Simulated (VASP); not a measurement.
# Vibrational modes of MoSe₂

MoSe₂ (space group P6₃/mmc, No. 194). The arrows show how the atoms move in three of the vibrations at the zone centre; half a period later all arrows turn round. Modes computed with PBE in VASP (9 × 9 × 2 k-points), at the computed lattice constants.

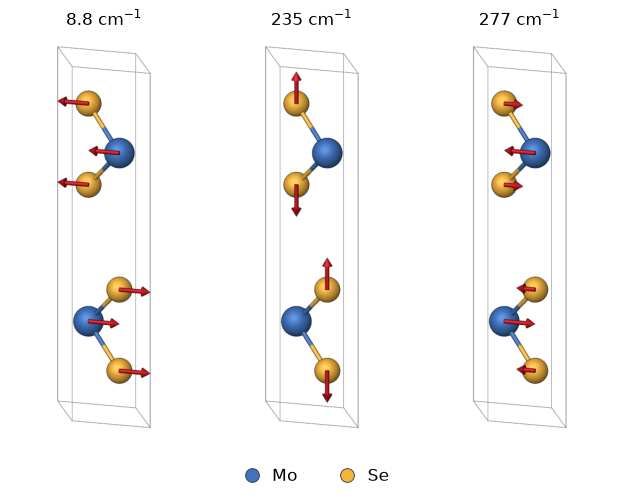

- The mode at 8.8 cm⁻¹ is twofold, so the motion can also point elsewhere; in it Se has 62 % of the kinetic energy.
- The mode at 235 cm⁻¹: the Mo atoms stay at rest and the Se atoms move.
- The mode at 277 cm⁻¹ is twofold, so the motion can also point elsewhere; in it Mo has 62 % of the kinetic energy.

Its layers are held together partly by dispersion forces, which PBE leaves out, so spacings and soft modes between them are uncertain.

Cost of the run (VASP, finite displacements, PBE, MoSe2, 6 atoms, k-mesh 9×9×2, cutoff 450 eV): 3.1 min of wall time on 8 MPI ranks of AMD EPYC 7R43 (Zen 3), shared host.
